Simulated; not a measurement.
# CaO (Fm-3m): Mg_Ca, q = +1

How does the lattice of CaO (Fm-3m) respond to Mg_Ca at charge +1, and which states lie at the filling edge? The model is a cell of 54 host atoms with 1 Ca taken out and 1 Mg put in.

Main program and level: unnamed code; plane-wave PAW DFT, r2SCAN; relaxation and single points of a defect supercell at fixed charge in a uniform background.

### 1. The structure

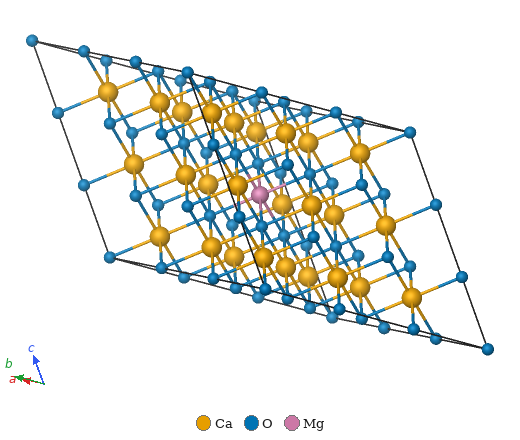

The cell as given, from a free direction (calcium orange, oxygen blue, magnesium pink). Bonds to atoms that aren't drawn are left out. Some periodic images of atoms are drawn too.

The cell holds 54 atoms: 26 Ca, 27 O and 1 Mg. Its edges and angles: a = 10.173 Å, b = 10.173 Å, c = 10.173 Å, α = 60.0°, β = 60.0°, γ = 60.0°. It derives from CaO (space group Fm-3m). Nearest the centre at fractional (0.667, 0.667, 0.333): Mg51 at 0.00 Å, O28 at 2.40 Å, O44 at 2.40 Å, O32 at 2.40 Å, O34 at 2.40 Å, O46 at 2.40 Å, O50 at 2.40 Å, Ca21 at 3.39 Å. The cell carries charge +1.

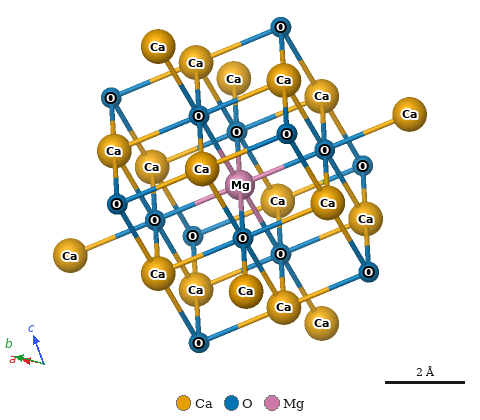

The atoms within 5 Å of the centre.

Coordinates:

```xyz
54
Lattice="0.0000 7.1931 7.1931 7.1931 0.0000 7.1931 7.1931 7.1931 0.0000" Properties=species:S:1:pos:R:3 pbc="T T T"
Ca    0.0000    0.0000    0.0000
O     2.3977    2.3977    2.3977
Ca    2.3977    2.3977    0.0000
O     4.7954    4.7954    2.3977
Ca    4.7954    4.7954    0.0000
O     7.1931    7.1931    2.3977
Ca    2.3977    0.0000    2.3977
O     4.7954    2.3977    4.7954
Ca    4.7954    2.3977    2.3977
O     7.1931    4.7954    4.7954
Ca    7.1931    4.7954    2.3977
O     9.5908    7.1931    4.7954
Ca    4.7954    0.0000    4.7954
O     7.1931    2.3977    7.1931
Ca    7.1931    2.3977    4.7954
O     9.5908    4.7954    7.1931
Ca    9.5908    4.7954    4.7954
O    11.9885    7.1931    7.1931
Ca    0.0000    2.3977    2.3977
O     2.3977    4.7954    4.7954
Ca    2.3977    4.7954    2.3977
O     4.7954    7.1931    4.7954
Ca    4.7954    7.1931    2.3977
O     7.1931    9.5908    4.7954
Ca    2.3977    2.3977    4.7954
O     4.7954    4.7954    7.1931
Ca    4.7954    4.7954    4.7954
O     7.1931    7.1931    7.1931
Ca    7.1931    7.1931    4.7954
O     9.5908    9.5908    7.1931
Ca    4.7954    2.3977    7.1931
O     7.1931    4.7954    9.5908
Ca    7.1931    4.7954    7.1931
O     9.5908    7.1931    9.5908
Ca    9.5908    7.1931    7.1931
O    11.9885    9.5908    9.5908
Ca    0.0000    4.7954    4.7954
O     2.3977    7.1931    7.1931
Ca    2.3977    7.1931    4.7954
O     4.7954    9.5908    7.1931
Ca    4.7954    9.5908    4.7954
O     7.1931   11.9885    7.1931
Ca    2.3977    4.7954    7.1931
O     4.7954    7.1931    9.5908
Ca    4.7954    7.1931    7.1931
O     7.1931    9.5908    9.5908
Ca    7.1931    9.5908    7.1931
O     9.5908   11.9885    9.5908
Ca    4.7954    4.7954    9.5908
O     7.1931    7.1931   11.9885
Mg    7.1931    7.1931    9.5908
O     9.5908    9.5908   11.9885
Ca    9.5908    9.5908    9.5908
O    11.9885   11.9885   11.9885
```

Known beforehand: the electronic dielectric constant, 3.85, and the static one, 16.67, computed on the host (DFPT, PBEsol, on the r2SCAN cell), and a cell off the functional's own equilibrium shifts the ionic part.

The cell's shortest repeat is 10.2 Å.

The run is spin-polarised, with the moment locked to 1 μB.

### 2. Geometry, r2SCAN

Random displacements of about 0.05 Å break the site symmetry at the start, so that the relaxation can reach a distorted minimum if there is one. Forces are taken at one point at (¼, ¼, ¼). The cell holds 1 electron fewer than the neutral one, with a uniform background that keeps it neutral on the whole. The electron count is odd, so at least one spin is unpaired; this run locks the moment at 1 μB.

The input, qp1_M1.relax/input.yaml:

```yaml
crystal:
  lattice:
    - [0.0, 2.39769239, 2.39769239]
    - [2.39769239, 0.0, 2.39769239]
    - [2.39769239, 2.39769239, 0.0]
  atoms:
    - { symbol: Ca, position: [0.0, 0.0, 0.0] }
    - { symbol: O, position: [0.5, 0.5, 0.5] }
  supercell: [3, 3, 3]
  defects: [{ substitution: { at: 50, symbol: Mg } }]
total_charge: 1
basis:
  ecutwfc: 500
  xc_grid: 2
hamiltonian:
  xc: r2scan
  pseudopotentials: { kind: paw, paw: { folder: soft_1 } }
kpoints:
  mp_grid: { grid: [1, 1, 1], shift: [0.25, 0.25, 0.25] }
magnetization:
  spin_polarized: true
  initial_magnetization: 1
  spin_locking: { lock_magnetization: hard }
scf:
  occupations: { method: fixed }
  max_iter: 60
output:
  forces: true
  charged_corrections: { epsilon: 3.85, static_epsilon: 16.67 }
relax:
  f_tol: 0.02
  max_steps: 80
  random_displacement: { amplitude: 0.05, seed: 6557 }
checkpoint:
  write: "../qp1_M1.relax.run"
  compress: false
  write_wavefunctions: true
  write_every: 100000
```

The run is started by

```console
> dft run input.yaml --threads 4 --pin off --max-ram 7536MiB --backend cpu --events-out ev --progress --plain --runs-dir out
```

Numbers of over 12 decimals in the logs are rounded to 6 here.

The program printed:

```text
[... repeated set-up lines and file paths are left out, and long positions are rounded to six places ...]
Warning: This run holds its total moment fixed (magnetization.spin_locking.lock_magnetization: hard) and mixes its density by anderson or broyden (scf.mixing.algorithm, typed or taken by auto). [...]
Engine: dft, aarch64-unknown-linux-gnu
Pseudopotentials: kind: paw
Pseudopotential: Ca, paw, valence charge 10, recommended cutoff 500 eV (meta_gga), soft_1/Ca.paw
Pseudopotential: O, paw, valence charge 6, recommended cutoff 500 eV (meta_gga), soft_1/O.paw
Pseudopotential: Mg, paw, valence charge 10, recommended cutoff 500 eV (meta_gga), soft_1/Mg.paw
Functional definition: r2SCAN
  parameter k0 = 0.174
  parameter k1 = 0.065
  parameter a1 = 4.9479
  exchange = r2scan_x(k0 = k0, k1 = k1, a1 = a1)
  correlation = r2scan_c
Crystal: 54 atoms, lattice volume = 744.345 Å³
Basis set: ecut = 500 eV, 18883 PW (Γ), exchange–correlation on 150×150×150 points (8 copies of the dense FFT grid, shifted against one another)
Bands: 270, of which v1, the nominal top of the filled ones, is band 216 counted from 1 (215 counted from 0)
Symmetry: 1 space group operations
k-points: 1
Non-local potential: Ca, projectors of the file, l = 0: 3, l = 1: 2, l = 2: 2
Non-local potential: O, projectors of the file, l = 0: 2, l = 1: 2, l = 2: 1
Non-local potential: Mg, projectors of the file, l = 0: 3, l = 1: 2, l = 2: 1
PAW form: soft (Blöchl's): semilocal exchange-correlation on the pseudo side does not see the compensation charge
PAW frozen core: Ca, regenerated for the run's functional (the file was generated under x = pbe(κ = 0.804, μ = 0.219515), c = pbe(β = 0.066725))
PAW frozen core: O, regenerated for the run's functional (the file was generated under x = pbe(κ = 0.804, μ = 0.219515), c = pbe(β = 0.066725))
PAW frozen core: Mg, regenerated for the run's functional (the file was generated under x = pbe(κ = 0.804, μ = 0.219515), c = pbe(β = 0.066725))
PAW one-centre angular grid: Ca, 302 points (default); XC on 160 Gauss nodes
PAW one-centre angular grid: O, 302 points (default); XC on 160 Gauss nodes
PAW one-centre angular grid: Mg, 302 points (default); XC on 224 Gauss nodes
Initial density: superposition of atomic densities (chi_scale 0.1, normalization cell, long waves kept (reshape's long-wave potential 0.12 eV rms))
Starting moments: Σ|m| = 1 μB on 54 of 54 sites
Initial wavefunctions: pseudopotential atomic-orbital guess
Functional: x = r2scan, c = r2scan; τ floored in thin density (d = 2e-4 eV/Å³)
SCF iter   1: F=—  HF=-64756.277813 eV  |F-HF|=—  |Δ(HF+E_count)|=         —  Δρ=4.57e-2 (↑4.24e-2 ↓4.57e-2)  dr2=5.64e1  dr2_τ=3.26e-1  dr2_m=1.25e-1  M=1.000 μB ∫|m|=1.067 μB  β_m=1.20  ethr=3.10e-3  ⟨swp⟩=9.0  Hψ=1682  notcnv=0  defer=108
preconditioner: auto → Resta (q_TF=auto, 2.491 Å⁻¹)  ε∞=3.1  [insulator: Δε(μ)=0.058 eV  Ē_g=18.215 eV  n_scr=180 (ndim 8)  ℏωp=26.2 eV  f_vac=0.000  ε∞_Penn≈3.1]
spin=Collinear: Resta preconditioning applied to the charge; magnetization (m = ρ↑ − ρ↓) channel mixes plain (no charge-response kernel on spin).
SCF iter   2: F=—  HF=-64749.671844 eV  |F-HF|=—  |Δ(HF+E_count)|=    6.61e0  Δρ=1.98e-2 (↑1.98e-2 ↓1.98e-2)  dr2=1.32e1  dr2_τ=2.15e-1  dr2_m=2.35e-2  M=1.000 μB ∫|m|=1.168 μB  β_m=1.20  ethr=3.10e-3  ⟨swp⟩=3.0  Hψ=775  notcnv=0  defer=108  κ⁻¹=1.0e0(r=1)
SCF iter   3: F=—  HF=-64748.911728 eV  |F-HF|=—  |Δ(HF+E_count)|=   7.60e-1  Δρ=1.25e-2 (↑1.22e-2 ↓1.25e-2)  dr2=5.33e0  dr2_τ=5.07e-2  dr2_m=8.63e-3  M=1.000 μB ∫|m|=1.230 μB  β_m=1.20  ethr=3.06e-3  ⟨swp⟩=3.0  Hψ=948  notcnv=0  defer=104  κ⁻¹=4.5e-2(r=2)
SCF iter   4: F=—  HF=-64749.894921 eV  |F-HF|=—  |Δ(HF+E_count)|=   9.83e-1  Δρ=5.46e-3 (↑5.15e-3 ↓5.46e-3)  dr2=6.86e-1  dr2_τ=1.23e-2  dr2_m=1.34e-2  M=1.000 μB ∫|m|=1.268 μB  β_m=1.20  ethr=1.24e-3  ⟨swp⟩=3.0  Hψ=1176  notcnv=0  defer=103  κ⁻¹=1.0e-2(r=3)
SCF iter   5: F=—  HF=-64750.072218 eV  |F-HF|=—  |Δ(HF+E_count)|=   1.77e-1  Δρ=3.30e-3 (↑3.29e-3 ↓3.30e-3)  dr2=1.94e-1  dr2_τ=4.85e-3  dr2_m=8.60e-4  M=1.000 μB ∫|m|=1.263 μB  β_m=1.20  ethr=1.59e-4  ⟨swp⟩=4.0  Hψ=822  notcnv=0  defer=102  κ⁻¹=4.7e-3(r=4)
SCF iter   6: F=—  HF=-64750.122187 eV  |F-HF|=—  |Δ(HF+E_count)|=   5.00e-2  Δρ=1.95e-3 (↑1.83e-3 ↓1.95e-3)  dr2=6.30e-2  dr2_τ=1.43e-3  dr2_m=4.33e-4  M=1.000 μB ∫|m|=1.266 μB  β_m=1.20  ethr=4.51e-5  ⟨swp⟩=2.0  Hψ=448  notcnv=0  defer=105  κ⁻¹=7.2e-4(r=5)
SCF iter   7: F=—  HF=-64750.136113 eV  |F-HF|=—  |Δ(HF+E_count)|=   1.39e-2  Δρ=9.19e-4 (↑7.29e-4 ↓9.19e-4)  dr2=1.02e-2  dr2_τ=3.33e-4  dr2_m=7.31e-4  M=1.000 μB ∫|m|=1.264 μB  β_m=1.20  ethr=1.46e-5  ⟨swp⟩=2.5  Hψ=676  notcnv=0  defer=105  κ⁻¹=3.7e-4(r=6)
SCF iter   8: F=—  HF=-64750.140117 eV  |F-HF|=—  |Δ(HF+E_count)|=   4.00e-3  Δρ=4.17e-4 (↑3.08e-4 ↓4.17e-4)  dr2=1.78e-3  dr2_τ=4.71e-5  dr2_m=5.27e-5  M=1.000 μB ∫|m|=1.263 μB  β_m=1.20  ethr=2.36e-6  ⟨swp⟩=2.0  Hψ=636  notcnv=0  defer=105  κ⁻¹=6.4e-5(r=7)
SCF iter   9: F=—  HF=-64750.142331 eV  |F-HF|=—  |Δ(HF+E_count)|=   2.21e-3  Δρ=3.24e-4 (↑2.38e-4 ↓3.24e-4)  dr2=8.80e-4  dr2_τ=2.16e-5  dr2_m=2.36e-5  M=1.000 μB ∫|m|=1.262 μB  β_m=1.20  ethr=4.13e-7  ⟨swp⟩=2.0  Hψ=722  notcnv=0  defer=104  κ⁻¹=5.6e-6(r=8)
SCF iter  10: F=—  HF=-64750.142874 eV  |F-HF|=—  |Δ(HF+E_count)|=   5.43e-4  Δρ=2.36e-4 (↑1.57e-4 ↓2.36e-4)  dr2=4.39e-4  dr2_τ=6.66e-6  dr2_m=1.83e-5  M=1.000 μB ∫|m|=1.262 μB  β_m=1.20  ethr=2.04e-7  ⟨swp⟩=2.0  Hψ=633  notcnv=0  defer=105  κ⁻¹=1.5e-5(r=8)
SCF iter  11: F=—  HF=-64750.143088 eV  |F-HF|=—  |Δ(HF+E_count)|=   2.15e-4  Δρ=1.49e-4 (↑9.46e-5 ↓1.49e-4)  dr2=1.78e-4  dr2_τ=1.09e-6  dr2_m=6.41e-6  M=1.000 μB ∫|m|=1.261 μB  β_m=1.20  ethr=1.02e-7  ⟨swp⟩=2.0  Hψ=633  notcnv=0  defer=105  κ⁻¹=1.1e-5(r=8)
SCF iter  12: F=—  HF=-64750.143132 eV  |F-HF|=—  |Δ(HF+E_count)|=   4.33e-5  Δρ=1.09e-4 (↑7.40e-5 ↓1.09e-4)  dr2=1.02e-4  dr2_τ=1.38e-6  dr2_m=3.15e-6  M=1.000 μB ∫|m|=1.260 μB  β_m=1.20  ethr=4.13e-8  ⟨swp⟩=2.0  Hψ=632  notcnv=0  defer=105  κ⁻¹=3.8e-5(r=8)
SCF iter  13: F=—  HF=-64750.143172 eV  |F-HF|=—  |Δ(HF+E_count)|=   4.00e-5  Δρ=7.42e-5 (↑5.35e-5 ↓7.42e-5)  dr2=4.67e-5  dr2_τ=9.30e-7  dr2_m=1.54e-6  M=1.000 μB ∫|m|=1.260 μB  β_m=1.20  ethr=2.37e-8  ⟨swp⟩=2.0  Hψ=632  notcnv=0  defer=105  κ⁻¹=1.2e-4(r=8)
SCF iter  14: F=—  HF=-64750.143206 eV  |F-HF|=—  |Δ(HF+E_count)|=   3.48e-5  Δρ=3.11e-5 (↑2.47e-5 ↓3.11e-5)  dr2=1.03e-5  dr2_τ=1.82e-7  dr2_m=2.36e-7  M=1.000 μB ∫|m|=1.260 μB  β_m=1.20  ethr=1.08e-8  ⟨swp⟩=2.0  Hψ=875  notcnv=0  defer=105  κ⁻¹=7.2e-5(r=8)
[...]
[... the SCF cycles and remarks between the steps are left out from here to the last step ...]
relax step   2: F+E_penalty+E_count = -64749.95771325 eV  Δ(F+E_penalty+E_count) = +1.855e-1 eV  max|allowed force component| = 1.049e0 eV/Å  Δτ_max = 0.1822 Å  (14 SCF iters, dr2 threshold 4.32e-5 eV, rejected (line search))
relax step   3: F+E_penalty+E_count = -64750.82667203 eV  Δ(F+E_penalty+E_count) = -6.835e-1 eV  max|allowed force component| = 2.451e-1 eV/Å  Δτ_max = 0.0911 Å  (26 SCF iters, accepted)
relax step   4: F+E_penalty+E_count = -64750.90862318 eV  Δ(F+E_penalty+E_count) = -8.195e-2 eV  max|allowed force component| = 1.322e-2 eV/Å  Δτ_max = 0.0534 Å  (9 SCF iters, dr2 threshold 3.75e-6 eV, accepted)
iter 1 solved again at ethr=1.37e-10 eV; its pass at ethr=3.10e-3 eV (dr2=5.90e-7 eV) is discarded
SCF iter   1: F=—  HF=-64750.908623 eV  |F-HF|=—  |Δ(HF+E_count)|=         —  Δρ=7.17e-6 (↑7.17e-6 ↓7.06e-6)  dr2=5.90e-7  dr2_τ=2.72e-8  dr2_m=1.15e-8  M=1.000 μB ∫|m|=1.265 μB  β_m=1.20  ethr=1.37e-10  ⟨swp⟩=1.0  Hψ=1312  notcnv=0  defer=99
SCF iter   2: F=—  HF=-64750.908623 eV  |F-HF|=—  |Δ(HF+E_count)|=   2.47e-7  Δρ=5.15e-6 (↑5.06e-6 ↓5.15e-6)  dr2=3.24e-7  dr2_τ=1.33e-8  dr2_m=5.75e-10  M=1.000 μB ∫|m|=1.265 μB  β_m=1.20  ethr=1.37e-10  ⟨swp⟩=1.5  Hψ=442  notcnv=0  defer=99  κ⁻¹=1.0e0(r=1)
SCF iter   3: F=—  HF=-64750.908623 eV  |F-HF|=—  |Δ(HF+E_count)|=   3.05e-7  Δρ=1.97e-6 (↑1.84e-6 ↓1.97e-6)  dr2=5.93e-8  dr2_τ=1.94e-9  dr2_m=2.06e-9  M=1.000 μB ∫|m|=1.265 μB  β_m=1.20  ethr=2.32e-11  ⟨swp⟩=2.0  Hψ=1420  notcnv=0  κ⁻¹=1.1e-1(r=2)
SCF iter   4: F=-64750.908623 eV  HF=-64750.908623 eV  |F-HF|=4.55e-9  |Δ(HF+E_count)|=   5.54e-8  Δρ=9.38e-7 (↑8.04e-7 ↓9.38e-7)  dr2=1.55e-8  dr2_τ=2.19e-10  dr2_m=3.14e-10  M=1.000 μB ∫|m|=1.265 μB  ethr=1.38e-11  ⟨swp⟩=3.0  Hψ=1330  notcnv=0
SCF 5 converged in 4 iterations: F = -64750.908623 eV  dr2 = 1.55e-8
relax step   5: F+E_penalty+E_count = -64750.90862330 eV  Δ(F+E_penalty+E_count) = -1.212e-7 eV  max|allowed force component| = 1.308e-2 eV/Å  Δτ_max = 0.0000 Å  (4 SCF iters, accepted)
NSCF: frozen V_eff on 1 k-points
the band table was solved once a step of the walk had ended and its energy, with any forces and stress, was formed, with the checks that follow a solve (2453 applications of the Hamiltonian). They found nothing against the state; [...]
iter 1 solved again at ethr=3.59e-12 eV; its pass at ethr=3.10e-3 eV (dr2=1.55e-8 eV) is discarded
SCF iter   1: F=—  HF=-64750.908623 eV  |F-HF|=—  |Δ(HF+E_count)|=         —  Δρ=9.39e-7 (↑8.04e-7 ↓9.39e-7)  dr2=1.55e-8  dr2_τ=2.20e-10  dr2_m=3.18e-10  M=1.000 μB ∫|m|=1.265 μB  β_m=1.20  ethr=3.59e-12  ⟨swp⟩=2.5  Hψ=1893  notcnv=0
SCF iter   2: F=-64750.908623 eV  HF=-64750.908623 eV  |F-HF|=4.12e-9  |Δ(HF+E_count)|=   2.68e-9  Δρ=8.14e-7 (↑6.04e-7 ↓8.14e-7)  dr2=9.46e-9  dr2_τ=1.05e-10  dr2_m=1.83e-10  M=1.000 μB ∫|m|=1.265 μB  ethr=3.59e-12  ⟨swp⟩=2.0  Hψ=979  notcnv=0
SCF 6 converged in 2 iterations: F = -64750.908623 eV  dr2 = 9.46e-9
NSCF: frozen V_eff on 1 k-points
the band table was solved once a step of the walk had ended and its energy, with any forces and stress, was formed, with the checks that follow a solve (1729 applications of the Hamiltonian). They found nothing against the state; [...]
SCF converged after 2 iterations
Stability not checked: this state was not tested for a lower state beside it, because the mixer in use, unlike msr1, does not test its closes by its own steps (another_mixer; see scf.mixing.algorithm and scf.lower_state_search)
Magnetization: 1.0000 μB (216.0000 up, 215.0000 down)
Absolute magnetization: 1.2654 μB (∫|ρ↑−ρ↓|, with the PAW one-centre terms)
Spin contamination: 0.0016 ħ² per cell (⟨S²⟩ above its minimum at these occupations)
Per-site moments (μB) at R_I (Å): [(-0.00136291, 0.987197), (0.037396, 0.987522), (-0.00137823, 0.988622), [... 51 left out ...]
Free energy (F): -64750.908623 eV
Harris-Foulkes:  -64750.908623 eV  (|F-HF|=4.12e-9)
Internal energy: -64750.908623 eV  (E = F + TS)
E sigma→0 (E₀):  -64750.908623 eV
Fermi energy:    7.204680 (↑ 7.171702, ↓ 7.204680) eV
--- Per-component energies (eV) ---
  E_band       = -3323.562123
  E_kinetic    = 11312.738626
  E_local      = -25047.068901  (includes V_loc(G=0)·N_el)
  E_nonlocal   = 3918.260800
  E_hartree    = 8320.880991
  E_xc         = -5289.517037
  E_vxc        = -7534.488470  (∫ρ·V_xc dr)
  E_paw        = -27397.712547  (= ΣΔE_a)
  E_vpaw       = -3078.927120  (= ΣTr[D̂ρ^β])
  E_aug_tail   = 0.007153  (compensation charges beyond the density's cutoff)
  E_vtau       = 464.153740  (kinetic-family band-sum trace: ∫τ·v_τ [+ j·A + Jᵃ·Aᵃ] dr)
  E_ewald      = -30561.871787
  E_core_change = -6.625922  (= ΣΔE_core)
  E_smearing   = -0.000000  (= −TS)
  E_closure    = -0.000000  (closes the sum)
  E_deformation_potential = 19.062530  (in the stress; not in F)
  Σ components = -64750.908623   (vs F -64750.908623, Δ=0.00e0)
--- Forces (eV/Å), atoms counted from 1 ---
  atom   1  Ca     0.00091422    -0.00296719     0.00413449
  atom   2  O     -0.00636664    -0.00112196    -0.00541209
  [... 25 atoms left out ...]
  atom  28  O     -0.00053866     0.00365154    -0.00100877
  [... 3 atoms left out ...]
  atom  32  O     -0.00424024     0.00746649     0.00034255
  atom  33  Ca     0.00693157     0.00776067    -0.00047513
  atom  34  O     -0.00501170     0.00319491    -0.00105482
  atom  35  Ca    -0.00304212    -0.00490127    -0.00050866
  [... 8 atoms left out ...]
  atom  44  O      0.00497201    -0.00765040     0.00131014
  atom  45  Ca     0.00749802    -0.00105372     0.00151217
  atom  46  O      0.00050830    -0.00012230     0.00168566
  [... 3 atoms left out ...]
  atom  50  O     -0.00128985    -0.00512292    -0.00162590
  atom  51  Mg     0.00342715    -0.00257016    -0.00252916
  [... 3 atoms left out ...]
  max |Σ_I F_I| component: 6.56e-2 eV/Å
--- Charged-cell corrections in eV (Makov–Payne, q = +1.000 e, ε = 16.670) ---
  F (periodic)     = -64750.908623  (uncorrected; the corrections below are reported, never added to it)
  E_corr1          = +0.137647  (monopole, q²α_M/2εL)
  F Makov-Payne    = -64750.770976  (F + E_corr1; no measured alignment; for a localised charge, not one spread in a band: unchecked)
  no potential alignment in this run, which stands beside a crystal: run the host's input off dft write-host-input, and read the two finished runs by dft place-levels (neither reads a slab, a wire or a sheet, whose cell leaves a vacuum)
--- Band table (eV) ---
  k-point 0 ↑: bands = ["-68.6755", "-33.7785", "-33.7767", "-33.7746", [... 262 left out ...] "15.7211", "15.7493", "15.7503", "15.7596"]
  k-point 0 ↓: bands = ["-68.6760", "-33.7795", "-33.7772", "-33.7752", [... 262 left out ...] "15.7319", "15.7527", "15.7545", "15.7680"]
--- Relaxed structure (5 steps of the walk, 4 accepted, 0 SCFs on fresh bases) ---
  F+E_penalty+E_count = -64750.90862330 eV   max|allowed force component| = 1.308e-2 eV/Å
  atoms:
    - { symbol: Ca, position: [-0.000952, -0.000471, 0.000927] }
    - { symbol: O, position: [0.166009, 0.166664, 0.166803] }
    [... 25 atoms left out ...]
    - { symbol: O, position: [0.506504, 0.507014, 0.493424] }
    [... 3 atoms left out ...]
    - { symbol: O, position: [0.506091, 0.826498, 0.173878] }
    - { symbol: Ca, position: [0.335429, 0.666561, 0.333749] }
    - { symbol: O, position: [0.506012, 0.826607, 0.494104] }
    - { symbol: Ca, position: [0.335472, 0.666536, 0.664711] }
    [... 8 atoms left out ...]
    - { symbol: O, position: [0.825891, 0.506549, 0.173976] }
    - { symbol: Ca, position: [0.666101, 0.335810, 0.333801] }
    - { symbol: O, position: [0.825638, 0.506933, 0.493836] }
    [... 3 atoms left out ...]
    - { symbol: O, position: [0.825536, 0.826074, 0.174526] }
    - { symbol: Mg, position: [0.666279, 0.666346, 0.334042] }
    [... 3 atoms left out ...]
```

Wall time 4.8 min (4 threads of Arm Neoverse V1, shared host); peak memory 3.2 GiB; 19 min of CPU time.

[end of part 1 of 2]

[Logs are printed without paths, hosts, clocks, repeated set-up lines and the standing remarks that a program may print on its own settings, such as how far it seeks lower states.]

[Hosts, paths, dates, database ids (printed as entryN), source tags and the programs' standing remarks are cut or masked in the printed files.]

[A defect's name tells the site on which it was built; relaxed atoms can leave that site.]

[For some hosts the program warned that the k-mesh of the response run may be too coarse for force constants and the static dielectric constant; such warnings are not shown here.]
